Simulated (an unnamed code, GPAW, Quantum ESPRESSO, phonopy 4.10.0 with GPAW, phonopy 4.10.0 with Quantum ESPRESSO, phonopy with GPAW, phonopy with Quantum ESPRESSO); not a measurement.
## HfO2 (Fm-3m): converging finite-displacement phonons

Aim: how the phonons of HfO2 (Fm-3m) from displaced cells move with one setting.

Program: Quantum ESPRESSO 7.5. Level of theory: DFT LDA, scalar-relativistic, plane waves, JTH PAW pseudopotentials (first level). Results are calculated unless marked as measured.

### Step 1. The starting structure

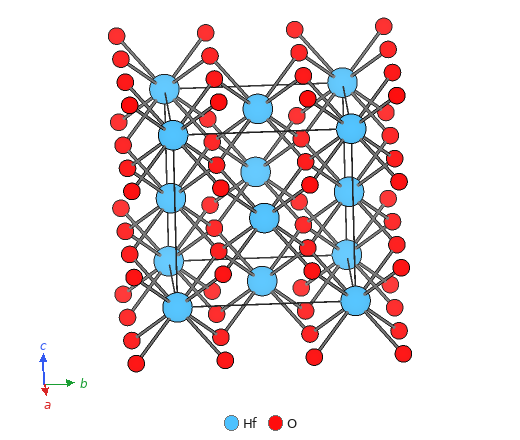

The cell as given, slightly off an axis (hafnium blue, oxygen red). This picture shows the conventional cell, with its axes. Some periodic images of atoms are drawn too.

### Step 2. A probe with smearing

A cheap run with smearing and empty bands tells whether the crystal has a gap, which sets the smearing width and the k meshes later on.

This step: DFT LDA, scalar-relativistic, plane waves, PAW; PAW set soft_1 (unnamed code).

input.yaml reads:

```yaml
crystal:
  lattice:
    - [0.0, 2.5575, 2.5575]
    - [2.5575, 0.0, 2.5575]
    - [2.5575, 2.5575, 0.0]
  atoms:
    - { symbol: Hf, position: [0.0, 0.0, 0.0] }
    - { symbol: O, position: [0.25, 0.25, 0.25] }
    - { symbol: O, position: [0.75, 0.75, 0.75] }
kpoints:
  mp_grid: { grid: [6, 6, 6] }
hamiltonian:
  xc: lda
  pseudopotentials: { kind: paw, paw: { folder: soft_1 }, xc_functional: pbe }
scf:
  occupations: { method: gaussian, width: 0.1 }
output:
  forces: true
  stress: true
  eigenvalues: true
```

Command:

```bash
$ dft run input.yaml --threads 4 --pin off --max-ram 9216MiB --backend cpu --events-out ev --progress --plain --runs-dir out
```

Numbers of over 12 decimals in the logs are rounded to 6 here.

What it wrote:

```text
Engine: dft, aarch64-unknown-linux-gnu
Pseudopotentials: kind: paw
Pseudopotential: Hf, paw, valence charge 26, recommended cutoff 420 eV (normal), soft_1/Hf.paw
Pseudopotential: O, paw, valence charge 6, recommended cutoff 420 eV (normal), soft_1/O.paw
Functional definition: SPW92
  exchange = slater_x
  correlation = pw_c
Crystal: 3 atoms, lattice volume = 33.456 Å³
Basis set: ecut = 420 eV, 645 PW (Γ)
Bands: 23, of which v1, the nominal top of the filled ones, is band 19 counted from 1 (18 counted from 0)
Symmetry: 48 space group operations
Space group: Fm-3m (ITA 225), of the structure as read, at distance tolerance 3.2e-5 Å
k-points: 16 of 216
Non-local potential: Hf, projectors of the file, l = 0: 3, l = 1: 2, l = 2: 2, l = 3: 3
Non-local potential: O, projectors of the file, l = 0: 2, l = 1: 2, l = 2: 1
PAW form: soft (Blöchl's): semilocal exchange-correlation on the pseudo side does not see the compensation charge
[...]
E_core_change = 2.650931  (= ΣΔE_core)
  E_smearing   = -0.000000  (= −TS)
  E_closure    = 0.000000  (closes the sum)
  Σ components = -16593.501882   (vs F -16593.501882, Δ=0.00e0)
--- Forces (eV/Å), atoms counted from 1 ---
  atom   1  Hf    -0.00000000     0.00000000    -0.00000000
  atom   2  O     -0.00000000    -0.00000000     0.00000000
  atom   3  O     -0.00000000     0.00000000    -0.00000000
  max |Σ_I F_I| component: 1.73e-18 eV/Å
--- Stress (GPa, compression-positive) ---
      -16.458963      -0.000000       0.000000
       -0.000000     -16.458963      -0.000000
        0.000000      -0.000000     -16.458963
  P = ⅓ Tr σ = -16.4590 GPa (-164.590 kbar)
--- Band table (eV; the first three rows and the last of 16) ---
  k-point 0: bands = [... 15 lower, 8.6330, 13.3097, 13.3097, 13.3097, 17.5526, 17.5526, 19.3268, 23.9601]
  k-point 1: bands = [... 15 lower, 9.3413, 12.5516, 12.8496, 12.8496, 17.9945, 17.9945, 20.2770, 22.9405]
  k-point 2: bands = [... 15 lower, 10.6485, 11.3619, 12.2527, 12.2527, 18.3420, 18.3420, 20.4778, 23.0453]
  k-point 15: bands = [... 15 lower, 10.9078, 11.8454, 12.4609, 13.7738, 18.1046, 18.9693, 20.4467, 21.1055]
[key lines of the parts left out:]
SCF converged after 8 iterations
Free energy (F): -16593.501882 eV
Fermi energy:    15.675086 eV
```

Run time: 0.57 s. Hardware: 4 threads of Arm Neoverse V1, shared host; peak memory 0.28 GiB.

Worked out from the results:

```
pressure          : -16.46 GPa
gap on the k-mesh : 3.506 eV
volume per atom   : 11.15 Å³
```

A gap of 3.5 eV opens on this mesh, so the crystal is taken as an insulator; the start stands at -16 GPa.

### Step 3. Relaxing the cell, Quantum ESPRESSO LDA

A level has its own equilibrium cell, which is sought here; levels that aren't relaxed below take the first one's cell. Plane waves with JTH PAW potentials: the basis doesn't move with the atoms and converges with the cutoff.

This step: DFT LDA, scalar-relativistic, plane waves, JTH PAW pseudopotentials (Quantum ESPRESSO 7.5).

relax.py reads:

```python
import os
import numpy as np
from ase.io import read, write
from ase.calculators.espresso import Espresso, EspressoProfile
from ase.constraints import FixSymmetry
from ase.optimize import BFGS
from ase.filters import FrechetCellFilter

def calculator(label):
    return Espresso(profile=EspressoProfile(command='mpirun -n 4 pw.x -nk 4', pseudo_dir=os.path.abspath('pseudo')), directory=label,
                    pseudopotentials={'Hf': 'Hf.upf', 'O': 'O.upf'}, kpts=(6, 6, 6),
                    input_data=dict(ecutwfc=68.0, ecutrho=340.0, occupations='smearing', smearing='gaussian', degauss=0.002, conv_thr=1e-10,
                                    mixing_beta=0.7, electron_maxstep=200, tprnfor=True, tstress=True))

atoms = read('POSCAR')
atoms.set_constraint(FixSymmetry(atoms, symprec=1e-3))
atoms.calc = calculator('relax')
opt = BFGS(FrechetCellFilter(atoms), trajectory='relax.traj')
if not opt.run(fmax=0.002, steps=80):
    raise RuntimeError('relaxation not converged')
print('cell', atoms.cell.cellpar().round(4), 'volume per atom', round(atoms.get_volume() / len(atoms), 4))
```

POSCAR reads:

```
Hf O 
 1.0000000000000000
     0.0000000000000000    2.5575000000000001    2.5575000000000001
     2.5575000000000001    0.0000000000000000    2.5575000000000001
     2.5575000000000001    2.5575000000000001    0.0000000000000000
 Hf  O  
   1   2
Direct
  0.0000000000000000  0.0000000000000000 -0.0000000000000000
  0.2500000000000000  0.2500000000000000  0.2500000000000000
  0.7500000000000000  0.7500000000000000  0.7500000000000000
```

Command:

```bash
$ python relax.py
```

What it wrote:

```text
[clock times left out]
Step          Energy          fmax
BFGS:    0   -10342.963275        1.366965
BFGS:    1   -10343.033315        1.057143
BFGS:    2   -10343.127007        0.110906
BFGS:    3   -10343.128351        0.007667
BFGS:    4   -10343.128330        0.000113
cell [ 3.5214  3.5214  3.5214 60.     60.     60.    ] volume per atom 10.2922
```

Step by step:

```
step  energy less that of the first step (eV)  volume (Å³)
   1                                   0.0000        33.46
   2                                  -0.0700        32.81
   3                                  -0.1637        30.69
   4                                  -0.1651        30.89
   5                                  -0.1651        30.88
```

| conventional cell, symmetrised | before | after | change |
| --- | --- | --- | --- |
| a (Å) | 5.115 | 4.980 | -2.6 % |
| b (Å) | 5.115 | 4.980 | -2.6 % |
| c (Å) | 5.115 | 4.980 | -2.6 % |
| volume (Å³/atom) | 11.15 | 10.29 | -7.7 % |

The relaxed structure:

```xyz
3
Lattice="0.0000 2.4900 2.4900 2.4900 0.0000 2.4900 2.4900 2.4900 0.0000" Properties=species:S:1:pos:R:3 pbc="T T T"
Hf    0.0000    0.0000    0.0000
O     1.2450    1.2450    1.2450
O     3.7350    3.7350    3.7350
```

Worked out from the results:

```yaml
volume_per_atom: 10.29 Å³
```

The cutoff is raised for this step, since the stress converges more slowly than the forces and a low one would shrink the cell.

### Step 4. Forces on displaced atoms, Quantum ESPRESSO LDA (own cell)

At the zone centre all cells move alike, so single atoms of the unit cell are moved, by 0.02 Å along the few directions that symmetry leaves unlike. A plane-wave run of another program serves as the yardstick of the series.

forces.py reads:

```python
import os
import numpy as np
from ase.io import read, write
from ase.calculators.espresso import Espresso, EspressoProfile
from glob import glob

def calculator(label):
    return Espresso(profile=EspressoProfile(command='mpirun -n 4 pw.x -nk 4', pseudo_dir=os.path.abspath('pseudo')), directory=label,
                    pseudopotentials={'Hf': 'Hf.upf', 'O': 'O.upf'}, kpts=(6, 6, 6),
                    input_data=dict(ecutwfc=50.0, ecutrho=250.0, occupations='smearing', smearing='gaussian', degauss=0.002, conv_thr=1e-10,
                                    mixing_beta=0.7, electron_maxstep=200, tprnfor=True, tstress=False))

forces = []
for name in sorted(glob('POSCAR-*')):
    atoms = read(name, format='vasp')
    atoms.calc = calculator(name.replace('POSCAR', 'disp'))
    forces.append(atoms.get_forces())
    print(name, 'energy', round(atoms.get_potential_energy(), 6), 'eV  largest force', round(float(abs(forces[-1]).max()), 5), 'eV/A', flush=True)
np.save('forces.npy', np.array(forces))
```

POSCAR reads:

```
Hf O 
 1.0000000000000000
     0.0000000000000000    2.4900002999999984    2.4900002999999993
     2.4900002999999997    0.0000000000000000    2.4900002999999993
     2.4900003000000002    2.4900002999999984    0.0000000000000000
 Hf  O  
   1   2
Direct
  0.0000000000000000  0.0000000000000000  0.0000000000000000
  0.2500000000000000  0.2500000000000000  0.2500000000000001
  0.7499999999999999  0.7500000000000001  0.7499999999999999
```

displace.py reads:

```python
import phonopy
from phonopy.interface.calculator import read_crystal_structure, write_supercells_with_displacements

cell, info = read_crystal_structure('POSCAR', interface_mode='vasp')
ph = phonopy.Phonopy(cell, supercell_matrix=[1, 1, 1], primitive_matrix='P')
ph.generate_displacements(distance=0.02)
write_supercells_with_displacements('vasp', ph.supercell, ph.supercells_with_displacements)
ph.save('phonopy_disp.yaml')
print(len(ph.supercells_with_displacements), 'displaced supercells of', len(ph.supercell), 'atoms')
```

Command:

```bash
$ python displace.py
$ python forces.py
```

What it wrote:

```text
POSCAR-001 energy -10343.073787 eV  largest force 0.10056 eV/A
POSCAR-002 energy -10343.072681 eV  largest force 0.17867 eV/A
```

The largest force components lie between 0.10 and 0.18 eV/Å. The forces are taken at 50 Ry, well under the cutoff of the relaxation, so they carry a larger basis error.

### Step 5. From forces to phonons, Quantum ESPRESSO LDA (own cell)

Forces over shifts give the constants, symmetry fills in the rest, and the drift of the forces is removed so that the acoustic modes vanish at Γ.

phonons.py reads:

```python
import numpy as np
import phonopy

ph = phonopy.load('phonopy_disp.yaml', produce_fc=False, is_nac=False)
f = np.load('forces.npy')
ph.forces = f - f.mean(axis=1, keepdims=True)
ph.produce_force_constants()
ph.symmetrize_force_constants()
ph.run_qpoints([[0, 0, 0]])
print('THz', np.round(ph.qpoints.frequencies[0], 3))
ph.set_irreps([0, 0, 0], degeneracy_tolerance=0.05)
ph.show_irreps()
```

Command:

```bash
$ python phonons.py
```

What it wrote:

```text
THz [ 0.     0.     0.     8.001  8.001  8.001 18.214 18.214 18.214]

-------------------------------
  Irreducible representations
-------------------------------
q-point: [0. 0. 0.]
Point group: m-3m
Point group at q-point: m-3m

Original rotation matrices:

     1         2         3         4         5         6
 --------  --------  --------  --------  --------  --------
  1  0  0  -1  0  0   1  1  1  -1 -1 -1   0  1  0   0 -1  0
  0  1  0   0 -1  0   0  0 -1   0  0  1   1  0  0  -1  0  0
  0  0  1   0  0 -1  -1  0  0   1  0  0  -1 -1 -1   1  1  1

     7         8         9        10        11        12
 --------  --------  --------  --------  --------  --------
  0  0 -1   0  0  1  -1 -1 -1   1  1  1   0 -1  0   0  1  0
  1  1  1  -1 -1 -1   0  0  1   0  0 -1  -1  0  0   1  0  0
  0 -1  0   0  1  0   0  1  0   0 -1  0   0  0 -1   0  0  1

    13        14        15        16        17        18
 --------  --------  --------  --------  --------  --------
  0  0  1   0  0 -1  -1  0  0   1  0  0   0  0  1   0  0 -1
 -1 -1 -1   1  1  1   0 -1  0   0  1  0   1  0  0  -1  0  0
  1  0  0  -1  0  0   1  1  1  -1 -1 -1   0  1  0   0 -1  0

    19        20        21        22        23        24
 --------  --------  --------  --------  --------  --------
 -1  0  0   1  0  0  -1 -1 -1   1  1  1   0 -1  0   0  1  0
  1  1  1  -1 -1 -1   0  1  0   0 -1  0   0  0 -1   0  0  1
  0  0 -1   0  0  1   1  0  0  -1  0  0   1  1  1  -1 -1 -1

    25        26        27        28        29        30
 --------  --------  --------  --------  --------  --------
  0  1  0   0 -1  0   0  0 -1   0  0  1   1  0  0  -1  0  0
 -1 -1 -1   1  1  1   0 -1  0   0  1  0   0  0  1   0  0 -1
  0  0  1   0  0 -1  -1  0  0   1  0  0  -1 -1 -1   1  1  1

    31        32        33        34        35        36
 --------  --------  --------  --------  --------  --------
  1  1  1  -1 -1 -1   0  1  0   0 -1  0   0  0 -1   0  0  1
[...]
37        38        39        40        41        42
 --------  --------  --------  --------  --------  --------
[...]
43        44        45        46        47        48
 --------  --------  --------  --------  --------  --------
[...]
Transformation matrix:

 0.000  0.500  0.500
 0.500  0.000  0.500
 0.500  0.500  0.000

Rotation matrices after transformation matrix:

     E         i        C4        S4       C4^2       sgh
 --------  --------  --------  --------  --------  --------
[...]
C4        S4       C4^2       sgh       C2        sgd
 --------  --------  --------  --------  --------  --------
[...]
C4^2       sgh       C2        sgd       C3        S6
 --------  --------  --------  --------  --------  --------
[...]
C2        sgd       C3        S6        C4        S4
 --------  --------  --------  --------  --------  --------
[...]
C3        S6        C2        sgd       C3        S6
 --------  --------  --------  --------  --------  --------
[...]
C4        S4        C3        S6        C4        S4
 --------  --------  --------  --------  --------  --------
[...]
0  1  0   0 -1  0   0  0  1   0  0 -1   0  0  1   0  0 -1
  1  0  0  -1  0  0   1  0  0  -1  0  0   0 -1  0   0  1  0

    C3        S6        C2        sgd       C3        S6
 --------  --------  --------  --------  --------  --------
  0 -1  0   0  1  0  -1  0  0   1  0  0   0 -1  0   0  1  0
  0  0  1   0  0 -1   0  0  1   0  0 -1   0  0 -1   0  0  1
 -1  0  0   1  0  0   0  1  0   0 -1  0   1  0  0  -1  0  0

    C2        sgd       C3        S6        C4        S4
 --------  --------  --------  --------  --------  --------
 -1  0  0   1  0  0   0  1  0   0 -1  0   1  0  0  -1  0  0
  0  0 -1   0  0  1   0  0 -1   0  0  1   0  0 -1   0  0  1
  0 -1  0   0  1  0  -1  0  0   1  0  0   0  1  0   0 -1  0

Character table:

  1 (   0.000): T1u
    ( 3,   0.0) ( 3, 180.0) ( 1,   0.0) ( 1, 180.0) ( 1, 180.0) ( 1,   0.0)
    ( 1,   0.0) ( 1, 180.0) ( 1, 180.0) ( 1,   0.0) ( 1, 180.0) ( 1,   0.0)
    ( 1, 180.0) ( 1,   0.0) ( 1, 180.0) ( 1,   0.0) ( 0,   0.0) ( 0,   0.0)
    ( 1, 180.0) ( 1,   0.0) ( 0,   0.0) ( 0,   0.0) ( 1,   0.0) ( 1, 180.0)
    ( 0,   0.0) ( 0,   0.0) ( 1, 180.0) ( 1,   0.0) ( 0,   0.0) ( 0,   0.0)
    ( 1,   0.0) ( 1, 180.0) ( 0,   0.0) ( 0,   0.0) ( 1,   0.0) ( 1, 180.0)
    ( 0,   0.0) ( 0,   0.0) ( 1, 180.0) ( 1,   0.0) ( 0,   0.0) ( 0,   0.0)
    ( 1, 180.0) ( 1,   0.0) ( 0,   0.0) ( 0,   0.0) ( 1,   0.0) ( 1, 180.0)

  4 (   8.001): T1u
    ( 3,   0.0) ( 3, 180.0) ( 1,   0.0) ( 1, 180.0) ( 1, 180.0) ( 1,   0.0)
    ( 1,   0.0) ( 1, 180.0) ( 1, 180.0) ( 1,   0.0) ( 1, 180.0) ( 1,   0.0)
    ( 1, 180.0) ( 1,   0.0) ( 1, 180.0) ( 1,   0.0) ( 0,   0.0) ( 0,   0.0)
    ( 1, 180.0) ( 1,   0.0) ( 0,   0.0) ( 0,   0.0) ( 1,   0.0) ( 1, 180.0)
    ( 0,   0.0) ( 0,   0.0) ( 1, 180.0) ( 1,   0.0) ( 0,   0.0) ( 0,   0.0)
    ( 1,   0.0) ( 1, 180.0) ( 0,   0.0) ( 0,   0.0) ( 1,   0.0) ( 1, 180.0)
    ( 0,   0.0) ( 0,   0.0) ( 1, 180.0) ( 1,   0.0) ( 0,   0.0) ( 0,   0.0)
    ( 1, 180.0) ( 1,   0.0) ( 0,   0.0) ( 0,   0.0) ( 1,   0.0) ( 1, 180.0)

  7 (  18.214): T2g
    ( 3,   0.0) ( 3,   0.0) ( 1, 180.0) ( 1, 180.0) ( 1, 180.0) ( 1, 180.0)
    ( 1, 180.0) ( 1, 180.0) ( 1, 180.0) ( 1, 180.0) ( 1,   0.0) ( 1,   0.0)
    ( 1, 180.0) ( 1, 180.0) ( 1,   0.0) ( 1,   0.0) ( 0,   0.0) ( 0,   0.0)
    ( 1,   0.0) ( 1,   0.0) ( 0,   0.0) ( 0,   0.0) ( 1, 180.0) ( 1, 180.0)
    ( 0,   0.0) ( 0,   0.0) ( 1,   0.0) ( 1,   0.0) ( 0,   0.0) ( 0,   0.0)
    ( 1, 180.0) ( 1, 180.0) ( 0,   0.0) ( 0,   0.0) ( 1, 180.0) ( 1, 180.0)
    ( 0,   0.0) ( 0,   0.0) ( 1,   0.0) ( 1,   0.0) ( 0,   0.0) ( 0,   0.0)
    ( 1,   0.0) ( 1,   0.0) ( 0,   0.0) ( 0,   0.0) ( 1, 180.0) ( 1, 180.0)
```

Worked out from the results:

```
highest optical zone-centre mode (no LO-TO term) : 607.6 cm⁻¹
lowest optical zone-centre mode                  : 266.9 cm⁻¹
```

No LO-TO term; unit eigenvectors of the mass-weighted matrix. Modes at Γ, with each element's share of the kinetic energy:

```
mode  frequency (cm⁻¹)  symmetry  Hf %  O %
   1               0.0       T1u    85   15
   2               0.0       T1u    85   15
   3               0.0       T1u    85   15
   4             266.9       T1u    15   85
   5             266.9       T1u    15   85
   6             266.9       T1u    15   85
   7             607.6       T2g     0  100
   8             607.6       T2g     0  100
   9             607.6       T2g     0  100
```

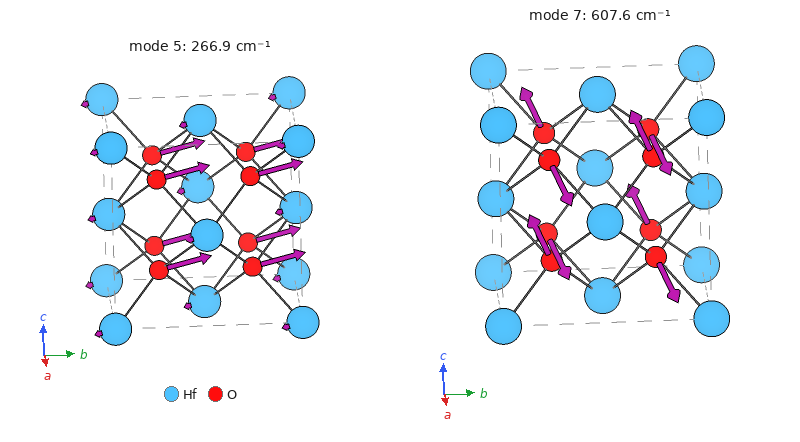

Displacement patterns of modes 5 and 7 at Γ; arrows are exaggerated. Some periodic images of atoms are drawn too.

The lowest optical mode at Γ lies at 267 cm⁻¹.

### Step 6. Displaced cells, shift 0.02 Å

A small shift can drown in the noise of the forces and a large one picks up anharmonic terms, so the shift is scanned. Plane waves don't move with the atoms and converge with the cutoff; the PAW setups add fixed atomic parts.

This step: DFT LDA, scalar-relativistic, plane waves, GPAW PAW setups (GPAW 26.7.0).

forces.py reads:

```python
import os
import numpy as np
from ase.io import read, write
from gpaw import GPAW, PW, FermiDirac
from glob import glob
from ase.parallel import parprint, world

def calculator(label):
    return GPAW(mode=PW(650), xc='LDA', kpts={'size': (8, 8, 8), 'gamma': True}, occupations=FermiDirac(0.01),
                convergence={'forces': 1e-4, 'density': 1e-7}, maxiter=200, txt=label + '.txt')

forces = []
for name in sorted(glob('POSCAR-*')):
    atoms = read(name, format='vasp')
    atoms.calc = calculator(name.replace('POSCAR', 'disp'))
    forces.append(atoms.get_forces())
    parprint(name, 'energy', round(atoms.get_potential_energy(), 6), 'eV  largest force', round(float(abs(forces[-1]).max()), 5), 'eV/A', flush=True)
if world.rank == 0:
    np.save('forces.npy', np.array(forces))
```

POSCAR is that of step 4.

displace.py is that of step 4.

Command:

```bash
$ python displace.py
$ mpirun -n 4 gpaw python forces.py
```

What it wrote:

```text
POSCAR-001 energy -30.960318 eV  largest force 0.10408 eV/A
POSCAR-002 energy -30.959227 eV  largest force 0.18108 eV/A
```

The largest force components lie between 0.10 and 0.18 eV/Å.

### Step 7. From forces to phonons, shift 0.02 Å

phonons.py is that of step 5.

Command:

```bash
$ python phonons.py
```

What it wrote:

```text
THz [-0.     0.     0.     8.14   8.14   8.14  18.305 18.305 18.305]

-------------------------------
  Irreducible representations
-------------------------------
q-point: [0. 0. 0.]
Point group: m-3m
Point group at q-point: m-3m

Original rotation matrices:

     1         2         3         4         5         6
 --------  --------  --------  --------  --------  --------
  1  0  0  -1  0  0   1  1  1  -1 -1 -1   0  1  0   0 -1  0
  0  1  0   0 -1  0   0  0 -1   0  0  1   1  0  0  -1  0  0
  0  0  1   0  0 -1  -1  0  0   1  0  0  -1 -1 -1   1  1  1

     7         8         9        10        11        12
 --------  --------  --------  --------  --------  --------
[...]
13        14        15        16        17        18
 --------  --------  --------  --------  --------  --------
[...]
37        38        39        40        41        42
[...]
43        44        45        46        47        48
[...]
Transformation matrix:

 0.000  0.500  0.500
 0.500  0.000  0.500
 0.500  0.500  0.000

[...]
C4        S4       C4^2       sgh       C2        sgd
[...]
C4^2       sgh       C2        sgd       C3        S6
[...]
C2        sgd       C3        S6        C4        S4
[...]
C3        S6        C2        sgd       C3        S6
[...]
C4        S4        C3        S6        C4        S4
[...]
C3        S6        C2        sgd       C3        S6
 --------  --------  --------  --------  --------  --------
[...]
C2        sgd       C3        S6        C4        S4
 --------  --------  --------  --------  --------  --------
[...]
0  0 -1   0  0  1   0  0 -1   0  0  1   0  0 -1   0  0  1
  0 -1  0   0  1  0  -1  0  0   1  0  0   0  1  0   0 -1  0

Character table:

  1 (  -0.000): T1u
    ( 3,   0.0) ( 3, 180.0) ( 1,   0.0) ( 1, 180.0) ( 1, 180.0) ( 1,   0.0)
    ( 1,   0.0) ( 1, 180.0) ( 1, 180.0) ( 1,   0.0) ( 1, 180.0) ( 1,   0.0)
    ( 1, 180.0) ( 1,   0.0) ( 1, 180.0) ( 1,   0.0) ( 0,   0.0) ( 0,   0.0)
[...]
4 (   8.140): T1u
[...]
7 (  18.305): T2g
[...]
( 0,   0.0) ( 0,   0.0) ( 1,   0.0) ( 1,   0.0) ( 0,   0.0) ( 0,   0.0)
    ( 1,   0.0) ( 1,   0.0) ( 0,   0.0) ( 0,   0.0) ( 1, 180.0) ( 1, 180.0)
```

The highest optical mode goes from 608 cm⁻¹ in the first run to 611 cm⁻¹ in the same cell.

(Part 1 of 3 ends here.)

[Host names and launcher messages were left out of these logs when they were recorded.]

[Logs are printed without paths, hosts, clocks, repeated set-up lines and the standing remarks that a program may print on its own settings, such as how far it seeks lower states.]

[Hosts, paths, dates, database ids (printed as entryN), source tags and the programs' standing remarks are cut or masked in the printed files.]
